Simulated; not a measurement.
# What a change does: single-point calculation on AlCr₂

System: AlCr₂ (I4/mmm, 6 atoms in the cell).
Method of run 1: DFT PBE, spin-orbit coupling, plane waves, PAW.

The structure derives from a Materials Project entry. Text and figures count atoms from 1; the logs count them from 0 in places.

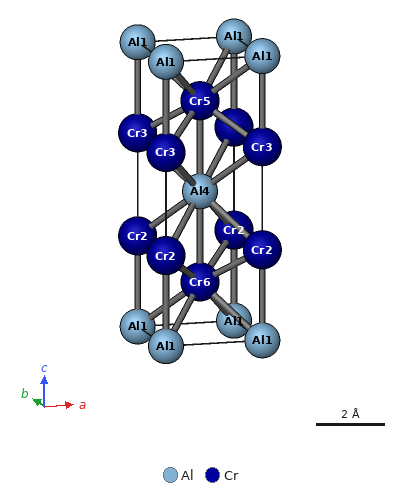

Fig. 1: The input geometry (ball-and-stick view of the cell of the calculation, seen slightly off an axis; atoms are numbered from 1 in the order of the input).

## The input, run 1
```yaml
crystal:
  lattice:
    - [2.9826275926, 0.0, 0.0]
    - [0.0, 2.9826275926, 0.0]
    - [0.0, 0.0, 8.6232880498]
  atoms:
    - { symbol: Al, position: [0.0, 0.0, 0.0] }
    - { symbol: Cr, position: [0.0, 0.0, 0.3186592935], spin: 2.0, spin_axis: [1.0, 0.0, 0.0] }
    - { symbol: Cr, position: [0.0, 0.0, 0.6813407065], spin: 2.0, spin_axis: [1.0, 0.0, 0.0] }
    - { symbol: Al, position: [0.5, 0.5, 0.5] }
    - { symbol: Cr, position: [0.5, 0.5, 0.8186589354], spin: 2.0, spin_axis: [-1.0, 0.0, 0.0] }
    - { symbol: Cr, position: [0.5, 0.5, 1.1813410646], spin: 2.0, spin_axis: [-1.0, 0.0, 0.0] }
basis:
  ecutwfc: 420
  ecutrho_ratio: 4
kpoints:
  mp_grid: { grid: [14, 14, 6] }
hamiltonian:
  xc: pbe
scf:
  occupations: { method: gaussian, width: 0.05 }
  convergence: { dr2_threshold: 1.0e-10 }
output:
  forces: true
  stress: true
  eigenvalues: true
  populations: true
  hubbard: { sites: [{ species: Cr, l: d }] }
magnetization:
  noncollinear: true
  spin_orbit: true
```

Command:
```bash
dft run input.yaml --threads 2 --pin off --max-ram 5120MiB --backend cpu --events-out ev --progress --plain --runs-dir out
```

Hardware: 2 threads of Arm Neoverse V2, 24 GiB of memory available, shared host.

## Output, shortened to warnings, some set-up lines, iterations and results (run 1)
```
Warning: the atoms were moved onto the symmetric positions of the space group found under crystal.symmetry.tolerance 1.0e-5 (fractional; no operation is sought that the atoms, as they stand in a round, miss by more than twice it, and no atom is moved by as much as it), and the run uses the moved positions. Before a round's move an operation carried an atom to 3.09e-6 Å from where it should land, …
Basis set: ecut = 420 eV, 1449 PW (Γ), exchange–correlation on 40×40×120 points (8 copies of the dense FFT grid, shifted against one another)
Symmetry: 8 space group operations + 8 with time reversal
k-points: 256 of 1176
Initial density: superposition of atomic densities (chi_scale 0.1, normalization cell)
[...]
SCF iter   1: F=—  HF=-14593.483638 eV  |F-HF|=—  |Δ(HF+E_count)|=         —  Δρ=2.02e-1  dr2=2.99e1  dr2_m=3.32e0  ethr=3.10e-3  |M|=2.73e-16 ∫|m|=5.29e0 μB  |m|>n=0.0e0 …
SCF iter   2: F=—  HF=-14588.221181 eV  |F-HF|=—  |Δ(HF+E_count)|=    5.26e0  Δρ=8.13e-2  dr2=4.86e0  dr2_m=8.93e-1  ethr=3.10e-3  |M|=3.63e-16 ∫|m|=5.79e0 μB  |m|>n=0.0e0 …
SCF iter   3: F=—  HF=-14587.348019 eV  |F-HF|=—  |Δ(HF+E_count)|=   8.73e-1  Δρ=3.64e-2  dr2=5.17e-1  dr2_m=2.33e-1  ethr=3.10e-3  |M|=4.09e-16 ∫|m|=6.07e0 μB  |m|>n=0.0e0 …
SCF iter   4: F=—  HF=-14587.290399 eV  |F-HF|=—  |Δ(HF+E_count)|=   5.76e-2  Δρ=3.38e-2  dr2=1.06e-1  dr2_m=2.01e-1  ethr=8.33e-4  |M|=1.82e-16 ∫|m|=5.90e0 μB  |m|>n=0.0e0 …
SCF iter   5: F=—  HF=-14587.268790 eV  |F-HF|=—  |Δ(HF+E_count)|=   2.16e-2  Δρ=2.21e-2  dr2=3.70e-2  dr2_m=8.61e-2  ethr=1.70e-4  |M|=7.04e-16 ∫|m|=5.93e0 μB  |m|>n=0.0e0 …
[... 8 lines ...]
SCF iter  14: F=—  HF=-14587.284627 eV  |F-HF|=—  |Δ(HF+E_count)|=   1.63e-6  Δρ=1.28e-5  dr2=1.20e-7  dr2_m=3.18e-9  ethr=8.83e-10  |M|=5.22e-16 ∫|m|=5.38e0 μB  |m|>n=0.0e0 …
SCF iter  15: F=—  HF=-14587.284627 eV  |F-HF|=—  |Δ(HF+E_count)|=   1.04e-8  Δρ=4.59e-6  dr2=1.58e-8  dr2_m=4.17e-10  ethr=1.93e-10  |M|=4.54e-17 ∫|m|=5.38e0 μB  |m|>n=0.0e0 …
SCF iter  16: F=—  HF=-14587.284627 eV  |F-HF|=—  |Δ(HF+E_count)|=   4.16e-9  Δρ=8.39e-7  dr2=1.45e-10  dr2_m=1.24e-10  ethr=2.54e-11  |M|=1.14e-16 ∫|m|=5.38e0 μB  …
SCF iter  17: F=-14587.284627 eV  HF=-14587.284627 eV  |F-HF|=5.46e-12  |Δ(HF+E_count)|=  1.31e-10  Δρ=8.41e-8  dr2=7.55e-12  dr2_m=9.09e-13  ethr=1.00e-12  |M|=9.08e-17 …
SCF 1 converged in 17 iterations: F = -14587.284627 eV  dr2 = 7.55e-12
SCF converged after 17 iterations
Magnetization: |M| = 0.0000 μB,  M = (-0.0000, -0.0000, +0.0000) μB
Absolute magnetization: 5.3809 μB (∫|m|, with the PAW one-centre terms)
  site 0: m = (+0.0265, +0.0000, -0.0000) μB, |m| = 0.0265 μB  (R = 1.08 Å)
  site 1: m = (+1.1790, +0.0000, -0.0000) μB, |m| = 1.1790 μB  (R = 1.00 Å)
  site 2: m = (+1.1790, +0.0000, +0.0000) μB, |m| = 1.1790 μB  (R = 1.00 Å)
  site 3: m = (-0.0265, -0.0000, +0.0000) μB, |m| = 0.0265 μB  (R = 1.08 Å)
  site 4: m = (-1.1790, -0.0000, -0.0000) μB, |m| = 1.1790 μB  (R = 1.00 Å)
  site 5: m = (-1.1790, -0.0000, +0.0000) μB, |m| = 1.1790 μB  (R = 1.00 Å)
Free energy (F): -14587.284627 eV
Harris-Foulkes:  -14587.284627 eV  (|F-HF|=5.46e-12)
Internal energy: -14587.283396 eV  (E = F + TS)
E sigma→0 (E₀):  -14587.284011 eV
Entropy (-TS):   -0.001231 eV (-0.205 meV/atom)
Fermi energy:    15.010482 eV
--- Per-component energies (eV) ---
  E_band       = -753.137998
  E_kinetic    = 1424.541887
  E_local      = -6814.767616  (includes V_loc(G=0)·N_el)
  E_nonlocal   = 339.683877
  E_hartree    = 3021.643896
  E_xc         = -640.843376
  E_vxc        = -774.075346  (∫ρ·V_xc dr)
  E_paw        = -5719.576092  (= ΣΔE_a)
  E_vpaw       = -971.810338  (= ΣTr[D̂ρ^β])
  E_aug_tail   = 0.001661  (compensation charges beyond the density's cutoff)
  E_ewald      = -6197.967634
  E_smearing   = -0.001231  (= −TS)
  E_closure    = -0.000000  (closes the sum)
  Σ components = -14587.284627   (vs F -14587.284627, Δ=0.00e0)
--- Forces (eV/Å), atoms counted from 1 ---
  atom   1  Al     0.00000000     0.00000000    -0.00000000
  atom   2  Cr     0.00000000     0.00000000    -0.00568006
  atom   3  Cr     0.00000000     0.00000000     0.00568006
  atom   4  Al     0.00000000     0.00000000     0.00000000
  atom   5  Cr     0.00000000     0.00000000    -0.00568006
  atom   6  Cr     0.00000000     0.00000000     0.00568006
  max |Σ_I F_I| component: 8.67e-19 eV/Å
--- Stress (GPa, compression-positive) ---
        0.018446       0.000000       0.000000
        0.000000       0.019175       0.000000
        0.000000       0.000000      -0.006672
  P = ⅓ Tr σ = 0.0103 GPa (0.103 kbar)
--- Löwdin populations: 6 sites ---
  site symbol       q [e]
     0     Al      3.2439
     1     Cr     13.7909
     2     Cr     13.7909
     3     Al      3.2439
     4     Cr     13.7909
     5     Cr     13.7909
  spilling = 0.005620 (of n_electrons = 62.000000)
--- Occupation matrices: 4 shells (Löwdin-built; ε = 2.00e-2, provisional) ---
  Cr1 d_3D: site group C4v (4mm)
[...]
```

For run 2 the input was changed thus:
```diff
-    - { symbol: Cr, position: [0.0, 0.0, 0.3186592935], spin: 2.0, spin_axis: [1.0, 0.0, 0.0] }
-    - { symbol: Cr, position: [0.0, 0.0, 0.6813407065], spin: 2.0, spin_axis: [1.0, 0.0, 0.0] }
+    - { symbol: Cr, position: [0.0, 0.0, 0.3186592935], spin: 2.0, spin_axis: [0.0, 0.0, 1.0] }
+    - { symbol: Cr, position: [0.0, 0.0, 0.6813407065], spin: 2.0, spin_axis: [0.0, 0.0, 1.0] }
-    - { symbol: Cr, position: [0.5, 0.5, 0.8186589354], spin: 2.0, spin_axis: [-1.0, 0.0, 0.0] }
-    - { symbol: Cr, position: [0.5, 0.5, 1.1813410646], spin: 2.0, spin_axis: [-1.0, 0.0, 0.0] }
+    - { symbol: Cr, position: [0.5, 0.5, 0.8186589354], spin: 2.0, spin_axis: [0.0, 0.0, -1.0] }
+    - { symbol: Cr, position: [0.5, 0.5, 1.1813410646], spin: 2.0, spin_axis: [0.0, 0.0, -1.0] }
```

Predict how the results change.

With the same functional and potentials, run 2 lies 0.02 meV per atom higher. The number of SCF iterations is the same. The irreducible k-points go from 256 to 144. On the same kind of shared host run 2 took about 0.57 times as long.

## Output, shortened to warnings, some set-up lines, iterations and results (run 2)
```
Warning: the atoms were moved onto the symmetric positions of the space group found under crystal.symmetry.tolerance 1.0e-5 (fractional; no operation is sought that the atoms, as they stand in a round, miss by more than twice it, and no atom is moved by as much as it), and the run uses the moved positions. Before a round's move an operation carried an atom to 3.09e-6 Å from where it should land, …
Basis set: ecut = 420 eV, 1449 PW (Γ), exchange–correlation on 40×40×120 points (8 copies of the dense FFT grid, shifted against one another)
Symmetry: 16 space group operations + 16 with time reversal
k-points: 144 of 1176
Initial density: superposition of atomic densities (chi_scale 0.1, normalization cell)
[...]
SCF iter   1: F=—  HF=-14593.483454 eV  |F-HF|=—  |Δ(HF+E_count)|=         —  Δρ=2.02e-1  dr2=2.99e1  dr2_m=3.32e0  ethr=3.10e-3  |M|=1.70e-16 ∫|m|=5.29e0 μB  |m|>n=0.0e0 …
SCF iter   2: F=—  HF=-14588.221287 eV  |F-HF|=—  |Δ(HF+E_count)|=    5.26e0  Δρ=8.13e-2  dr2=4.86e0  dr2_m=8.93e-1  ethr=3.10e-3  |M|=5.68e-16 ∫|m|=5.79e0 μB  |m|>n=0.0e0 …
SCF iter   3: F=—  HF=-14587.347963 eV  |F-HF|=—  |Δ(HF+E_count)|=   8.73e-1  Δρ=3.64e-2  dr2=5.17e-1  dr2_m=2.33e-1  ethr=3.10e-3  |M|=9.31e-16 ∫|m|=6.07e0 μB  |m|>n=0.0e0 …
SCF iter   4: F=—  HF=-14587.289880 eV  |F-HF|=—  |Δ(HF+E_count)|=   5.81e-2  Δρ=3.38e-2  dr2=1.05e-1  dr2_m=2.01e-1  ethr=8.34e-4  |M|=5.91e-16 ∫|m|=5.90e0 μB  |m|>n=0.0e0 …
SCF iter   5: F=—  HF=-14587.268697 eV  |F-HF|=—  |Δ(HF+E_count)|=   2.12e-2  Δρ=2.21e-2  dr2=3.70e-2  dr2_m=8.60e-2  ethr=1.69e-4  |M|=1.14e-16 ∫|m|=5.94e0 μB  |m|>n=0.0e0 …
[... 8 lines ...]
SCF iter  14: F=—  HF=-14587.284509 eV  |F-HF|=—  |Δ(HF+E_count)|=   3.24e-6  Δρ=1.29e-5  dr2=1.21e-7  dr2_m=3.20e-9  ethr=8.77e-10  |M|=7.04e-16 ∫|m|=5.38e0 μB  |m|>n=0.0e0 …
SCF iter  15: F=—  HF=-14587.284509 eV  |F-HF|=—  |Δ(HF+E_count)|=   1.06e-8  Δρ=4.64e-6  dr2=1.61e-8  dr2_m=4.23e-10  ethr=1.95e-10  |M|=2.04e-16 ∫|m|=5.38e0 μB  |m|>n=0.0e0 …
SCF iter  16: F=—  HF=-14587.284509 eV  |F-HF|=—  |Δ(HF+E_count)|=   4.23e-9  Δρ=8.39e-7  dr2=1.46e-10  dr2_m=1.24e-10  ethr=2.60e-11  |M|=4.43e-16 ∫|m|=5.38e0 μB  …
SCF iter  17: F=-14587.284509 eV  HF=-14587.284509 eV  |F-HF|=1.82e-12  |Δ(HF+E_count)|=  1.40e-10  Δρ=8.40e-8  dr2=7.55e-12  dr2_m=9.36e-13  ethr=1.00e-12  |M|=5.68e-16 …
SCF 1 converged in 17 iterations: F = -14587.284509 eV  dr2 = 7.55e-12
SCF converged after 17 iterations
Magnetization: |M| = 0.0000 μB,  M = (+0.0000, -0.0000, +0.0000) μB
Absolute magnetization: 5.3821 μB (∫|m|, with the PAW one-centre terms)
  site 0: m = (-0.0000, -0.0000, +0.0265) μB, |m| = 0.0265 μB  (R = 1.08 Å)
  site 1: m = (-0.0000, +0.0000, +1.1793) μB, |m| = 1.1793 μB  (R = 1.00 Å)
  site 2: m = (+0.0000, -0.0000, +1.1793) μB, |m| = 1.1793 μB  (R = 1.00 Å)
  site 3: m = (-0.0000, -0.0000, -0.0265) μB, |m| = 0.0265 μB  (R = 1.08 Å)
  site 4: m = (-0.0000, +0.0000, -1.1793) μB, |m| = 1.1793 μB  (R = 1.00 Å)
  site 5: m = (+0.0000, -0.0000, -1.1793) μB, |m| = 1.1793 μB  (R = 1.00 Å)
Free energy (F): -14587.284509 eV
Harris-Foulkes:  -14587.284509 eV  (|F-HF|=1.82e-12)
Internal energy: -14587.283279 eV  (E = F + TS)
E sigma→0 (E₀):  -14587.283894 eV
Entropy (-TS):   -0.001230 eV (-0.205 meV/atom)
Fermi energy:    15.010760 eV
--- Per-component energies (eV) ---
  E_band       = -753.136778
  E_kinetic    = 1424.542578
  E_local      = -6814.769405  (includes V_loc(G=0)·N_el)
  E_nonlocal   = 339.684591
  E_hartree    = 3021.645293
  E_xc         = -640.843612
  E_vxc        = -774.075639  (∫ρ·V_xc dr)
  E_paw        = -5719.576752  (= ΣΔE_a)
  E_vpaw       = -971.811230  (= ΣTr[D̂ρ^β])
  E_aug_tail   = 0.001661  (compensation charges beyond the density's cutoff)
  E_ewald      = -6197.967634
  E_smearing   = -0.001230  (= −TS)
  E_closure    = -0.000000  (closes the sum)
  Σ components = -14587.284509   (vs F -14587.284509, Δ=0.00e0)
--- Forces (eV/Å), atoms counted from 1 ---
  atom   1  Al     0.00000000     0.00000000     0.00000000
  atom   2  Cr     0.00000000     0.00000000    -0.00572568
  atom   3  Cr    -0.00000000     0.00000000     0.00572568
  atom   4  Al     0.00000000     0.00000000     0.00000000
  atom   5  Cr     0.00000000     0.00000000    -0.00572568
  atom   6  Cr     0.00000000     0.00000000     0.00572568
  max |Σ_I F_I| component: 8.67e-19 eV/Å
--- Stress (GPa, compression-positive) ---
        0.021230       0.000000       0.000000
        0.000000       0.021230       0.000000
        0.000000       0.000000      -0.005804
  P = ⅓ Tr σ = 0.0122 GPa (0.122 kbar)
--- Löwdin populations: 6 sites ---
  site symbol       q [e]
     0     Al      3.2439
     1     Cr     13.7909
     2     Cr     13.7909
     3     Al      3.2439
     4     Cr     13.7909
     5     Cr     13.7909
  spilling = 0.005620 (of n_electrons = 62.000000)
--- Occupation matrices: 4 shells (Löwdin-built; ε = 2.00e-2, provisional) ---
  Cr1 d_3D: site group C4v (4mm)
[...]
```

## The two runs side by side

```csv
quantity,run 1,run 2
outcome,converged,converged
free energy per atom (eV),−2431.2141,−2431.2141
gap on the mesh (eV),0.00,0.00
net moment of the cell (μB),0.00,0.00
absolute moment of the cell (μB),5.38,5.38
pressure (GPa),0.01,0.01
largest force (eV/Å),0.006,0.006
SCF iterations,17,17
irreducible k-points,256,144
plane waves at Γ,1449,1449
wall time (shared host),6.9 min,3.9 min
```

For both runs: Warnings: the structure was made exactly symmetric.
